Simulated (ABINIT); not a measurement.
# Completion of the band sum in GW: InP (F-43m)

Can a closure trick stand in for empty bands in GW on InP (F-43m)?

Program: ABINIT 10.8.3. Level of theory: PBE and many-body steps on it, plane waves. Results are calculated unless marked as measured.

## Step 1: The structure

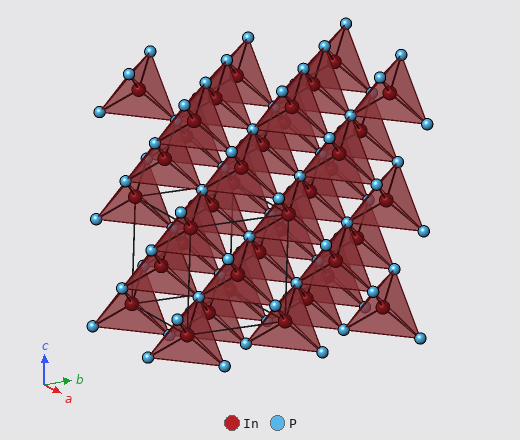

The starting structure, seen slightly off an axis (indium red, phosphorus blue). 1×2×2 cells are drawn. This picture shows the conventional cell, with its axes. Some periodic images of atoms are drawn too.

Structure file:

```cif
data_structure
_symmetry_space_group_name_H-M 'P 1'
_symmetry_Int_Tables_number 1
_cell_length_a 4.1498
_cell_length_b 4.1498
_cell_length_c 4.1498
_cell_angle_alpha 60.000
_cell_angle_beta 60.000
_cell_angle_gamma 60.000
_cell_volume 50.53
loop_
_atom_site_label
_atom_site_type_symbol
_atom_site_fract_x
_atom_site_fract_y
_atom_site_fract_z
_atom_site_occupancy
In1 In 0.00000 0.00000 0.00000 1
P2 P 0.25000 0.25000 0.25000 1
```

The cell and positions come from the Crystallography Open Database and are kept as given unless a step says otherwise.

## Step 2: Empty states on the mesh, 4×4×4 mesh, 171 bands

This step: ABINIT 10.8.3; DFT, PBE, plane waves, norm-conserving pseudopotentials.

The sums over transitions need many empty states on a uniform mesh; this step solves for them.

File run.abi:

```
acell 3*1.0 Angstrom
rprim 
  -0.000000000000 2.934350000000 2.934350000000
  2.934350000000 -0.000000000000 2.934350000000
  2.934350000000 2.934350000000 -0.000000000000
ntypat 2
znucl 49 15
natom 2
typat 1 2
xred 
  0.000000000000 0.000000000000 0.000000000000
  0.250000000000 0.250000000000 0.250000000000
pp_dirpath "pseudos"
pseudos "In.upf, P.upf"
ecut 33
ngkpt 4 4 4
nshiftk 1
shiftk 0 0 0
kptopt 1
chksymbreak 0
irdden 1
istwfk *1
nband 171
prtvol 0
optdriver 6
gwr_task "HDIAGO"
paral_kgb 0
occopt 1
indata_prefix "in"
outdata_prefix "out"
tmpdata_prefix "tmp"
```

Launch:

```console
$ OMP_NUM_THREADS=1 mpirun -n 8 abinit run.abi > log
```

The program printed:

```text
.Version 10.8.3 of ABINIT. v10.8.2 released Aug 2026.

 Symmetries : space group F-4 3 m (#216); Bravais cF (face-center cubic)
[... echo of the input left out ...]
== DATASET  1 ==================================================================
-   mpi_nproc: 8, omp_nthreads: 1 (-1 if OMP is not activated)

--- !DatasetInfo
iteration_state: {dtset: 1, }
dimensions: {natom: 2, nkpt: 8, mband: 171, nsppol: 1, nspinor: 1, nspden: 1, mpw: 3119, }
cutoff_energies: {ecut:  33.0, pawecutdg:  -1.0, }
[...]
Direct band gap semiconductor
 Fundamental gap:     0.688 (eV)
   VBM:     4.922 (eV) at k: [ 0.0000E+00,  0.0000E+00,  0.0000E+00]
   CBM:     5.610 (eV) at k: [ 0.0000E+00,  0.0000E+00,  0.0000E+00]
 Direct gap:         0.688 (eV) at k: [ 0.0000E+00,  0.0000E+00,  0.0000E+00]

== END DATASET(S) ==============================================================
================================================================================

 -outvars: echo values of variables after computation  --------
           etotal      0.0000000000E+00
            nband         171
             nkpt           8
          spgroup         216
 [... the other variables as echoed above ...]

 Calculation completed.
```

It took 20 s on 8 MPI ranks of AMD EPYC 7R43, shared host; peak memory 4.6 GiB.

Numbers from this step:

```
gap                                                           : 0.6876 eV
k of the valence top                                          : 0, 0, 0
k of the conduction bottom                                    : 0, 0, 0
least direct gap                                              : 0.6876 eV
k points computed                                             : 8
lowest point of the top converged band, above the valence top : 108.3063 eV
```

On this mesh the gap is 0.688 eV.

The density comes from a self-consistent run that is not shown.

## Step 3: Screening, 4×4×4 mesh, 163 bands, screening to 190.5 eV

The RPA dielectric matrix is built and inverted for each q.

This step: RPA screening on PBE, plane waves, norm-conserving pseudopotentials.

Changes to run.abi since step 2:

```diff
@@ -20,10 +20,11 @@
 chksymbreak 0
-irdden 1
 istwfk *1
-nband 171
-prtvol 0
-optdriver 6
-gwr_task "HDIAGO"
-paral_kgb 0
 occopt 1
+irdwfk 1
+optdriver 3
+nband 163
+ecuteps 7
+inclvkb 2
+awtr 1
+symchi 1
 indata_prefix "in"
```

The program printed:

```text
.Version 10.8.3 of ABINIT. v10.8.2 released Aug 2026.

 Symmetries : space group F-4 3 m (#216); Bravais cF (face-center cubic)
[... echo of the input left out ...]
== DATASET  1 ==================================================================
-   mpi_nproc: 8, omp_nthreads: 1 (-1 if OMP is not activated)

--- !DatasetInfo
iteration_state: {dtset: 1, }
dimensions: {natom: 2, nkpt: 8, mband: 163, nsppol: 1, nspinor: 1, nspden: 1, mpw: 3119, }
cutoff_energies: {ecut:  33.0, pawecutdg:  -1.0, }
electrons: {nelect:   2.60000000E+01, charge:   0.00000000E+00, occopt:   1.00000000E+00, tsmear:   1.00000000E-02, }

 SCREENING: Calculation of the susceptibility and dielectric matrices

 Based on a program developped by R.W. Godby, V. Olevano, G. Onida, and L. Reining.
 Incorporated in ABINIT by V. Olevano, G.-M. Rignanese, and M. Torrent.
.Using double precision arithmetic ; gwpc =  8

[... cell and pseudopotentials left out ...]
--------------------------------------------------------------------------------

 ==== K-mesh for the wavefunctions ====
 Number of points in the irreducible wedge :     8
[... list of points left out ...]
 Together with 24 symmetry operations and time-reversal symmetry
 yields    64 points in the full Brillouin Zone.

 ==== Q-mesh for the screening function ====
 Number of points in the irreducible wedge :     8
[... list of points left out ...]
 Together with 24 symmetry operations and time-reversal symmetry
 yields    64 points in the full Brillouin Zone.

 setmesh: FFT mesh size selected  =    30x   30x   30
          total number of points  =        27000

 vcoul_init : cutoff-mode = AUXILIARY_FUNCTION
 q-points for optical limit:   1
     1)      0.000010    0.000020    0.000030

- screening: taking advantage of time-reversal symmetry
- Maximum band index for partially occupied states nbvw = 13
- Remaining bands to be divided among processors   nbcw = 150
- Number of bands treated by each node ~18

 Number of electrons calculated from density =   26.0000; Expected =   26.0000
 average of density, n =  0.076245
 r_s =    1.4630
 omega_plasma =   26.6355 [eV]

 calculating chi0 at frequencies [eV] :
  1    0.000000E+00    0.000000E+00
  2    0.000000E+00    2.663552E+01

--------------------------------------------------------------------------------
  q-point number  1        q = ( 0.000000, 0.000000, 0.000000) [r.l.u.]
--------------------------------------------------------------------------------
[... chi0 elements left out ...]
 For q-point:  0.000010 0.000020 0.000030
  dielectric constant =  47.1978
  dielectric constant without local fields =  49.8103

  Average fulfillment of the sum rule on Im[epsilon] for q-point    1 :     74.02  [%]
[... wings left out ...]
  q-point number  2        q = ( 0.250000, 0.000000, 0.000000) [r.l.u.]
--------------------------------------------------------------------------------
[... chi0 elements left out ...]
  Average fulfillment of the sum rule on Im[epsilon] for q-point    2 :     84.09  [%]

 [... 6 further q-points ...]
```

Elapsed: 28 s, on 8 MPI ranks; peak memory 1.7 GiB; 3.8 min of CPU time.

Numbers from this step:

```yaml
eps_infinity_with_local_fields_on_this_mesh_along_the_program_s_q_direction: 47.20
the_same_without_local_fields: 49.81
plasma_frequency: 26.64 eV
plane_waves_in_the_screening_matrix: 307
```

Local fields lower ε∞ by 5 %. On a Γ-centred mesh this coarse the value itself is usually too large, while a short band sum pulls it down.

## Step 4: 163 bands

The self-energy is evaluated for the states that the input lists, and the levels follow from it, in one-shot runs by the linearised quasiparticle equation.

This step: G0W0 on PBE, plane waves, norm-conserving pseudopotentials.

Changes to run.abi since step 3:

```diff
@@ -23,8 +23,15 @@
 irdwfk 1
-optdriver 3
+optdriver 4
 nband 163
+gwcalctyp 0
+ecutsigx 33
+symsigma 1
+nkptgw 1
+kptgw 
+  0.0000000000 0.0000000000 0.0000000000
+bdgw 
+  11 17
 ecuteps 7
-inclvkb 2
-awtr 1
-symchi 1
+irdscr 1
+ppmodel 1
 indata_prefix "in"
```

The program printed:

```text
.Version 10.8.3 of ABINIT. v10.8.2 released Aug 2026.

 Symmetries : space group F-4 3 m (#216); Bravais cF (face-center cubic)
[... echo of the input left out ...]
== DATASET  1 ==================================================================
-   mpi_nproc: 8, omp_nthreads: 1 (-1 if OMP is not activated)

--- !DatasetInfo
iteration_state: {dtset: 1, }
dimensions: {natom: 2, nkpt: 8, mband: 163, nsppol: 1, nspinor: 1, nspden: 1, mpw: 3119, }
cutoff_energies: {ecut:  33.0, pawecutdg:  -1.0, }
electrons: {nelect:   2.60000000E+01, charge:   0.00000000E+00, occopt:   1.00000000E+00, tsmear:   1.00000000E-02, }

 SIGMA: Calculation of the GW corrections

 Based on a program developped by R.W. Godby, V. Olevano, G. Onida, and L. Reining.
 Incorporated in ABINIT by V. Olevano, G.-M. Rignanese, and M. Torrent.
.Using double precision arithmetic ; gwpc =  8

[... cell and pseudopotentials left out ...]
--------------------------------------------------------------------------------

 ==== K-mesh for the wavefunctions ====
 Number of points in the irreducible wedge :     8
[... list of points left out ...]
 Together with 24 symmetry operations and time-reversal symmetry
 yields    64 points in the full Brillouin Zone.

 ==== Q-mesh for screening function ====
 Number of points in the irreducible wedge :     8
[... list of points left out ...]
 Together with 24 symmetry operations and time-reversal symmetry
 yields    64 points in the full Brillouin Zone.

 vcoul_init : cutoff-mode = AUXILIARY_FUNCTION
 q-points for optical limit:   1
     1)      0.000010    0.000020    0.000030
 setmesh: FFT mesh size selected  =    45x   45x   45
          total number of points  =        91125

 Number of electrons calculated from density =   26.0000; Expected =   26.0000
 average of density, n =  0.076245
 r_s =    1.4630
 omega_plasma =   26.6355 [eV]

 === KS Band Gaps ===
  >>>> For spin  1
   Minimum direct gap =   0.6876 [eV], located at k-point      :   0.0000  0.0000  0.0000
   Fundamental gap    =   0.6876 [eV], Top of valence bands at :   0.0000  0.0000  0.0000
                                       Bottom of conduction at :   0.0000  0.0000  0.0000
 SIGMA fundamental parameters:
 PLASMON POLE MODEL  1
 number of plane-waves for SigmaX                 3119
 number of plane-waves for SigmaC and W            307
 number of plane-waves for wavefunctions          3119
 number of bands                                   163
 number of independent spin polarizations            1
 number of spinorial components                      1
 number of k-points in IBZ                           8
 number of q-points in IBZ                           8
 number of symmetry operations                      24
 number of k-points in BZ                           64
 number of q-points in BZ                           64
 number of frequencies for dSigma/dE                 9
 frequency step for dSigma/dE [eV]                0.25
 number of omega for Sigma on real axis              0
 max omega for Sigma on real axis  [eV]           0.00
 zcut for avoiding poles [eV]                     0.10

 EPSILON^-1 parameters (SCR file):
 dimension of the eps^-1 matrix on file            307
 dimension of the eps^-1 matrix used               307
 number of plane-waves for wavefunctions          3119
 number of bands                                   163
 number of q-points in IBZ                           8
 number of frequencies                               2
 number of real frequencies                          1
 number of imag frequencies                          1

 matrix elements of self-energy operator (all in [eV])

 Perturbative Calculation

--- !SelfEnergy_ee
iteration_state: {dtset: 1, }
kpoint     : [   0.000,    0.000,    0.000, ]
spin       : 1
KS_gap     :    0.688
QP_gap     :    1.347
Delta_QP_KS:    0.659
data: !SigmaeeData |
     Band     E0 <VxcDFT>   SigX SigC(E0)      Z dSigC/dE  Sig(E)    E-E0       E
       11   4.922 -12.904 -14.799   1.090   0.776  -0.289 -13.528  -0.624   4.298
       12   4.922 -12.904 -14.799   1.090   0.776  -0.289 -13.528  -0.624   4.298
       13   4.922 -12.904 -14.799   1.090   0.776  -0.289 -13.528  -0.624   4.298
       14   5.610 -11.727  -7.731  -3.952   0.790  -0.265 -11.692   0.035   5.645
       15   9.010 -10.776  -6.305  -4.314   0.794  -0.259 -10.652   0.124   9.134
       16   9.010 -10.776  -6.305  -4.314   0.794  -0.259 -10.652   0.124   9.134
       17   9.010 -10.776  -6.305  -4.314   0.794  -0.259 -10.652   0.124   9.134

== END DATASET(S) ==============================================================
================================================================================

 -outvars: echo values of variables after computation  --------
           etotal      0.0000000000E+00
            nband         163
             nkpt           8
          spgroup         216
 [... the other variables as echoed above ...]

 Calculation completed.
```

It took 9.4 s on 8 MPI ranks; peak memory 1.7 GiB; 72 s of CPU time.

This step gave:

```yaml
g0w0_gap_on_the_points_computed: 1.347 eV
starting_gap_on_the_mesh: 0.6876 eV
k_of_the_valence_top: 0, 0, 0
k_of_the_conduction_bottom: 0, 0, 0
z_at_the_valence_top: 0.776
z_at_the_conduction_bottom: 0.79
least_direct_g0w0_gap_on_the_computed_points: 1.347 eV
```

The gap on the mesh goes from 0.69 eV to 1.35 eV, a correction of +0.66 eV.

## Step 5: Screening, 4×4×4 mesh, 26 bands, screening to 190.5 eV

This step: RPA screening on PBE, plane waves, norm-conserving pseudopotentials.

Changes to run.abi since step 4:

```diff
@@ -23,15 +23,8 @@
 irdwfk 1
-optdriver 4
-nband 163
-gwcalctyp 0
-ecutsigx 33
-symsigma 1
-nkptgw 1
-kptgw 
-  0.0000000000 0.0000000000 0.0000000000
-bdgw 
-  11 17
+optdriver 3
+nband 26
 ecuteps 7
-irdscr 1
-ppmodel 1
+inclvkb 2
+awtr 1
+symchi 1
 indata_prefix "in"
```

The program printed:

```text
.Version 10.8.3 of ABINIT. v10.8.2 released Aug 2026.

 Symmetries : space group F-4 3 m (#216); Bravais cF (face-center cubic)
[... echo of the input left out ...]
== DATASET  1 ==================================================================
-   mpi_nproc: 8, omp_nthreads: 1 (-1 if OMP is not activated)

--- !DatasetInfo
iteration_state: {dtset: 1, }
dimensions: {natom: 2, nkpt: 8, mband: 26, nsppol: 1, nspinor: 1, nspden: 1, mpw: 3119, }
cutoff_energies: {ecut:  33.0, pawecutdg:  -1.0, }
electrons: {nelect:   2.60000000E+01, charge:   0.00000000E+00, occopt:   1.00000000E+00, tsmear:   1.00000000E-02, }

 SCREENING: Calculation of the susceptibility and dielectric matrices

 Based on a program developped by R.W. Godby, V. Olevano, G. Onida, and L. Reining.
 Incorporated in ABINIT by V. Olevano, G.-M. Rignanese, and M. Torrent.
.Using double precision arithmetic ; gwpc =  8

[... cell and pseudopotentials left out ...]
--------------------------------------------------------------------------------

 ==== K-mesh for the wavefunctions ====
 Number of points in the irreducible wedge :     8
[... list of points left out ...]
 Together with 24 symmetry operations and time-reversal symmetry
 yields    64 points in the full Brillouin Zone.

 ==== Q-mesh for the screening function ====
 Number of points in the irreducible wedge :     8
[... list of points left out ...]
 Together with 24 symmetry operations and time-reversal symmetry
 yields    64 points in the full Brillouin Zone.

 setmesh: FFT mesh size selected  =    30x   30x   30
          total number of points  =        27000

 vcoul_init : cutoff-mode = AUXILIARY_FUNCTION
 q-points for optical limit:   1
     1)      0.000010    0.000020    0.000030

- screening: taking advantage of time-reversal symmetry
- Maximum band index for partially occupied states nbvw = 13
- Remaining bands to be divided among processors   nbcw = 13
- Number of bands treated by each node ~1

 Number of electrons calculated from density =   26.0000; Expected =   26.0000
 average of density, n =  0.076245
 r_s =    1.4630
 omega_plasma =   26.6355 [eV]

 calculating chi0 at frequencies [eV] :
  1    0.000000E+00    0.000000E+00
  2    0.000000E+00    2.663552E+01

--------------------------------------------------------------------------------
  q-point number  1        q = ( 0.000000, 0.000000, 0.000000) [r.l.u.]
--------------------------------------------------------------------------------
[... chi0 elements left out ...]
 For q-point:  0.000010 0.000020 0.000030
  dielectric constant =  46.6006
  dielectric constant without local fields =  49.6956

  Average fulfillment of the sum rule on Im[epsilon] for q-point    1 :     15.83  [%]
[... wings left out ...]
  q-point number  2        q = ( 0.250000, 0.000000, 0.000000) [r.l.u.]
--------------------------------------------------------------------------------
[... chi0 elements left out ...]
  Average fulfillment of the sum rule on Im[epsilon] for q-point    2 :     31.08  [%]

 [... 6 further q-points ...]
```

Elapsed: 10 s, on 8 MPI ranks; peak memory 1.1 GiB; 78 s of CPU time.

This step gave:

| Item | Value |
| --- | --- |
| ε∞ with local fields, on this mesh, along the program's q direction | 46.60 |
| the same without local fields | 49.70 |
| plasma frequency | 26.64 eV |
| plane waves in the screening matrix | 307 |

[end of part 1 of 2]

[Paths, hosts, dates, memory and timing lines, banners, echoed tables and standing remarks are left out of the program output.]

[Logs are printed without paths, hosts, clocks, repeated set-up lines and the standing remarks that a program may print on its own settings, such as how far it seeks lower states.]

[Runs of the session that timed out or met a known fault of the program may be left out.]

[Hosts, paths, dates, database ids (printed as entryN), source tags and the programs' standing remarks are cut or masked in the printed files.]

[G0W0 gaps are taken among the corrected bands and points alone; a level outside them can change the order at an edge.]

[Where the unnamed code stands beside ABINIT at settings called matched, ABINIT's density can come from a denser mesh and the files from another edition; pairs whose starting gaps differed by over 0.03 eV were left out, so agreement reads better than it is.]
